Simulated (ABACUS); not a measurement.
ZrS3: band-structure run (part 1 of 2)

The run: band-structure run of ZrS3 (8 atoms in the cell). Method and program: Kohn-Sham DFT of a periodic cell, PBEsol, SG15 ONCV 1.2 PBE, no spin polarisation (ABACUS 3.10.1).

The structure derives from a Materials Project entry. It belongs to a series of runs on one base structure; here: bands on the converged density.

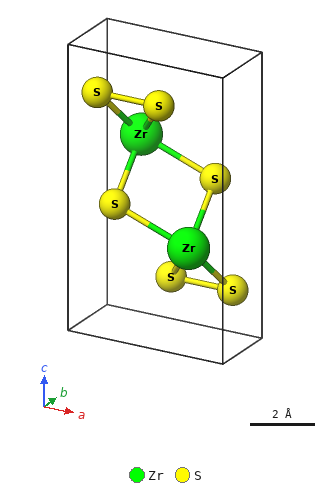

The structure as given in the input (ball-and-stick view of the cell of the calculation, seen slightly off an axis). An atom can appear more than once, as a periodic image. Near neighbours in the periodic cell (some may lie outside the picture): Zr has 8 S at 2.61 to 2.74 Å; S has 1 S at 2.06 Å and 2 Zr at 2.62 Å; S has 4 Zr at 2.61 to 2.74 Å.

**Input**
```
INPUT_PARAMETERS
suffix              ZrS3
calculation         nscf
basis_type          pw
pseudo_dir          ./
symmetry            -1
dft_functional      pbesol
ecutwfc             66.0
pseudo_rcut         7
nspin               1
nbands              42
ks_solver           dav
smearing_method     fd
smearing_sigma      0.00367493
scf_thr             1e-08
scf_nmax            100
mixing_type         broyden
mixing_beta         0.7
init_chg            file
pw_diag_thr         1e-07
out_band            1
kpar                4
```

**File STRU**
```
ATOMIC_SPECIES
Zr 91.2240 Zr_ONCV_PBE-1.2.upf
S 32.0600 S_ONCV_PBE-1.2.upf

LATTICE_CONSTANT
1.8897261246

LATTICE_VECTORS
5.1784842734 0.0000000000 0.0000000000
0.0000000000 3.6516246600 0.0000000000
-1.1882176588 0.0000000000 9.1208161970

ATOMIC_POSITIONS
Cartesian

Zr
0.0
2
3.2901139619 0.9129061650 3.1759892330 1 1 1
0.7001526527 2.7387184950 5.9448269640 1 1 1

S
0.0
6
2.2587977436 2.7387184950 1.6069727092 1 1 1
1.7314688710 0.9129061650 7.5138434878 1 1 1
3.2898721697 2.7387184950 5.0419301886 1 1 1
0.7003944449 0.9129061650 4.0788860084 1 1 1
-0.3280835997 0.9129061650 7.5164136426 1 1 1
4.3183502143 2.7387184950 1.6044025544 1 1 1
```

**File KPT**
```
K_POINTS
14
Line
0.00000000 0.00000000 0.00000000 6 // G
0.00000000 0.00000000 0.50000000 6 // Y
-0.47150291 0.00000000 0.60818766 6 // H
-0.50000000 0.00000000 0.50000000 6 // C
-0.50000000 0.50000000 0.50000000 6 // E
-0.52849709 0.50000000 0.39181234 6 // M1
-0.50000000 0.50000000 0.00000000 6 // A
-0.50000000 0.00000000 0.00000000 6 // X
-0.52849709 0.00000000 0.39181234 1 // H1
-0.47150291 0.50000000 0.60818766 6 // M
0.00000000 0.50000000 0.50000000 6 // D
0.00000000 0.50000000 0.00000000 1 // Z
0.00000000 0.00000000 0.50000000 6 // Y
0.00000000 0.50000000 0.50000000 1 // D
```

Hardware: 4 threads of Intel Xeon (Granite Rapids), 32 GiB of memory available, shared host.

Launched with:
```bash
OMP_NUM_THREADS=1 mpirun -np 4 abacus > log
```

**What the program printed**
```
ABACUS v3.10.1

               Atomic-orbital Based Ab-initio Computation at UStc

 ------------------------------------------------------------------------------------

 READING GENERAL INFORMATION
                           global_out_dir = OUT.ZrS3/
                           global_in_card = INPUT
                               pseudo_dir = ./
                              orbital_dir =
                                    DSIZE = 4
                                    GSIZE = 1

 READING UNITCELL INFORMATION
                                    ntype = 2
                  lattice constant (Bohr) = 1.88973
              lattice constant (Angstrom) = 1

 READING ATOM TYPE 1
                               atom label = Zr
                      L=0, number of zeta = 1
                      L=1, number of zeta = 1
                      L=2, number of zeta = 1
             number of atom for this type = 2

 READING ATOM TYPE 2
                               atom label = S
                      L=0, number of zeta = 1
                      L=1, number of zeta = 1
                      L=2, number of zeta = 1
             number of atom for this type = 6

                        TOTAL ATOM NUMBER = 8
CARTESIAN COORDINATES ( UNIT =       1.889726124600 Bohr ).
    atom                   x                   y                   z     mag                  vx                  vy                  vz
tauc_Zr1            3.2901139619        0.9129061650        3.1759892330  0.0000        0.0000000000        0.0000000000        0.0000000000
tauc_Zr2            0.7001526527        2.7387184950        5.9448269640  0.0000        0.0000000000        0.0000000000        0.0000000000
tauc_S1            2.2587977436        2.7387184950        1.6069727092  0.0000        0.0000000000        0.0000000000        0.0000000000
tauc_S2            1.7314688710        0.9129061650        7.5138434878  0.0000        0.0000000000        0.0000000000        0.0000000000
tauc_S3            3.2898721697        2.7387184950        5.0419301886  0.0000        0.0000000000        0.0000000000        0.0000000000
tauc_S4            0.7003944449        0.9129061650        4.0788860084  0.0000        0.0000000000        0.0000000000        0.0000000000
tauc_S5           -0.3280835997        0.9129061650        7.5164136426  0.0000        0.0000000000        0.0000000000        0.0000000000
tauc_S6            4.3183502143        2.7387184950        1.6044025544  0.0000        0.0000000000        0.0000000000        0.0000000000

                          Volume (Bohr^3) = 1163.91
                             Volume (A^3) = 172.473

 Lattice vectors: (Cartesian coordinate: in unit of a_0)
             +5.17848                  +0                  +0
                   +0            +3.65162                  +0
             -1.18822                  +0            +9.12082
 Reciprocal vectors: (Cartesian coordinate: in unit of 2 pi/a_0)
            +0.193107                  -0           +0.025157
                   -0           +0.273851                  -0
                   +0                  -0           +0.109639
 The esolver type has been set to : ksdft_pw

                PAO radial cut off (Bohr) = 7

 Read in pseudopotential file is Zr_ONCV_PBE-1.2.upf
                     pseudopotential type = NC
          exchange-correlation functional = PBE
                 nonlocal core correction = 0
                        valence electrons = 12
                                     lmax = 2
                           number of zeta = 0
                     number of projectors = 6
                           L of projector = 0
                           L of projector = 0
                           L of projector = 1
                           L of projector = 1
                           L of projector = 2
                           L of projector = 2
 XC functional updated to : pbesol
          exchange-correlation functional = PBESOL
                PAO radial cut off (Bohr) = 7

 Read in pseudopotential file is S_ONCV_PBE-1.2.upf
                     pseudopotential type = NC
          exchange-correlation functional = PBE
                 nonlocal core correction = 0
                        valence electrons = 6
                                     lmax = 1
                           number of zeta = 0
                     number of projectors = 4
                           L of projector = 0
                           L of projector = 0
                           L of projector = 1
                           L of projector = 1
 XC functional updated to : pbesol
          exchange-correlation functional = PBESOL
     initial pseudo atomic orbital number = 0

 SETUP THE ELECTRONS NUMBER
            electron number of element Zr = 12
      total electron number of element Zr = 24
             electron number of element S = 6
       total electron number of element S = 36
            AUTOSET number of electrons:  = 60
                           occupied bands = 30
                                   NBANDS = 42
                                   NLOCAL = 72

%%%%%%%%%%%%%%%%%%%%%%%%%%%%%%%%%%%%%%%%%%%%%%%%%%%%%%%%%%%%%%%%%%%%%%%%%%%%%%%%%%%%%%%%%%%%%%%%%%%%%%%%%%
 Warning: the number of valence electrons in pseudopotential > 4 for Zr: [Kr] 4d2 5s2
 Pseudopotentials with additional electrons can yield (more) accurate outcomes, but may be less efficient.
 If you're confident that your chosen pseudopotential is appropriate, you can safely ignore this warning.
%%%%%%%%%%%%%%%%%%%%%%%%%%%%%%%%%%%%%%%%%%%%%%%%%%%%%%%%%%%%%%%%%%%%%%%%%%%%%%%%%%%%%%%%%%%%%%%%%%%%%%%%%%

 SETUP THE PLANE WAVE BASIS
 energy cutoff for charge/potential (unit:Ry) = 264
            fft grid for charge/potential = [ 54, 36, 90 ]
                        fft grid division = [ 1, 1, 1 ]
        big fft grid for charge/potential = [ 54, 36, 90 ]
                                     nbxx = 174960
                                     nrxx = 174960

 SETUP PLANE WAVES FOR CHARGE/POTENTIAL
                    number of plane waves = 84269
                         number of sticks = 1409

 PARALLEL PW FOR CHARGE/POTENTIAL
     PROC   COLUMNS(POT)             PW
        1           1409          84269
 --------------- sum -------------------
        1           1409          84269
                            number of |g| = 21962
                                  max |g| = 23.88
                                  min |g| = 0

----------- Double Check Mixing Parameters Begin ------------
mixing_type: broyden
mixing_beta: 0.7
mixing_gg0: 1
mixing_gg0_min: 0.1
mixing_ndim: 8
----------- Double Check Mixing Parameters End ------------

 SETUP K-POINTS
                                    nspin = 1
                                   nkstot = 69
K-POINTS DIRECT COORDINATES
 KPOINTS    DIRECT_X    DIRECT_Y    DIRECT_Z  WEIGHT
       1  0.00000000  0.00000000  0.00000000  1.0000
       2  0.00000000  0.00000000  0.08333333  1.0000
       3  0.00000000  0.00000000  0.16666667  1.0000
       4  0.00000000  0.00000000  0.25000000  1.0000
       5  0.00000000  0.00000000  0.33333333  1.0000
       6  0.00000000  0.00000000  0.41666667  1.0000
       7  0.00000000  0.00000000  0.50000000  1.0000
       8 -0.07858382  0.00000000  0.51803128  1.0000
       9 -0.15716764  0.00000000  0.53606255  1.0000
      10 -0.23575145  0.00000000  0.55409383  1.0000
      11 -0.31433527  0.00000000  0.57212511  1.0000
      12 -0.39291909  0.00000000  0.59015638  1.0000
      13 -0.47150291  0.00000000  0.60818766  1.0000
      14 -0.47625242  0.00000000  0.59015638  1.0000
      15 -0.48100194  0.00000000  0.57212511  1.0000
      16 -0.48575145  0.00000000  0.55409383  1.0000
      17 -0.49050097  0.00000000  0.53606255  1.0000
      18 -0.49525049  0.00000000  0.51803128  1.0000
      19 -0.50000000  0.00000000  0.50000000  1.0000
      20 -0.50000000  0.08333333  0.50000000  1.0000
      21 -0.50000000  0.16666667  0.50000000  1.0000
      22 -0.50000000  0.25000000  0.50000000  1.0000
      23 -0.50000000  0.33333333  0.50000000  1.0000
      24 -0.50000000  0.41666667  0.50000000  1.0000
      25 -0.50000000  0.50000000  0.50000000  1.0000
      26 -0.50474951  0.50000000  0.48196872  1.0000
      27 -0.50949903  0.50000000  0.46393745  1.0000
      28 -0.51424855  0.50000000  0.44590617  1.0000
      29 -0.51899806  0.50000000  0.42787489  1.0000
      30 -0.52374758  0.50000000  0.40984362  1.0000
[... 39 further k points ...]

           k-point number in this process = 18
       minimum distributed K point number = 17

[... K-POINTS CARTESIAN COORDINATES: 18 rows ...]

[... K-POINTS DIRECT COORDINATES: 18 rows ...]

 SETUP PLANE WAVES FOR WAVE FUNCTIONS
     energy cutoff for wavefunc (unit:Ry) = 66
              fft grid for wave functions = [ 54, 36, 90 ]
                    number of plane waves = 11961
                         number of sticks = 389

 PARALLEL PW FOR WAVE FUNCTIONS
     PROC   COLUMNS(POT)             PW
        1            389          11961
 --------------- sum -------------------
        1            389          11961

 SETUP NONLOCAL PSEUDOPOTENTIALS IN PLANE WAVE BASIS
 Zr non-local projectors:
 projector 1 L=0
 projector 2 L=0
 projector 3 L=1
 projector 4 L=1
 projector 5 L=2
 projector 6 L=2
 S non-local projectors:
 projector 1 L=0
 projector 2 L=0
 projector 3 L=1
 projector 4 L=1
      TOTAL NUMBER OF NONLOCAL PROJECTORS = 84

 Init Non-Local PseudoPotential table :
 Init Non-Local-Pseudopotential done.

                                     npwx = 10542

 -------------------------------------------
 NONSELF-CONSISTENT
 -------------------------------------------
                                 init_chg = file
 try to read charge from file
 Read in the charge density: OUT.ZrS3//ZrS3-CHARGE-DENSITY.restart

 PW ALGORITHM --------------- ION=   1  ELEC=   1--------------------------------

 k(1/69) Iter steps (avg)=25 threshold=1e-07

 k(2/69) Iter steps (avg)=25 threshold=1e-07
 k(3/69) Iter steps (avg)=25 threshold=1e-07

 k(4/69) Iter steps (avg)=26 threshold=1e-07

 k(5/69) Iter steps (avg)=26 threshold=1e-07
 k(6/69) Iter steps (avg)=25 threshold=1e-07

 k(7/69) Iter steps (avg)=25 threshold=1e-07
 k(8/69) Iter steps (avg)=25 threshold=1e-07

 k(9/69) Iter steps (avg)=25 threshold=1e-07
 k(10/69) Iter steps (avg)=25 threshold=1e-07
 k(11/69) Iter steps (avg)=25 threshold=1e-07
 k(12/69) Iter steps (avg)=26 threshold=1e-07
 k(13/69) Iter steps (avg)=26 threshold=1e-07
 k(14/69) Iter steps (avg)=24 threshold=1e-07
 k(15/69) Iter steps (avg)=25 threshold=1e-07
 k(16/69) Iter steps (avg)=25 threshold=1e-07
 k(17/69) Iter steps (avg)=26 threshold=1e-07
 k(18/69) Iter steps (avg)=25 threshold=1e-07
[... levels at 18 k points of this process ...]

 Density error is 0.00000000000
                          Error Threshold = 1.00000000000e-07
----------------------------------------------------------
     Energy           Rydberg                 eV
```
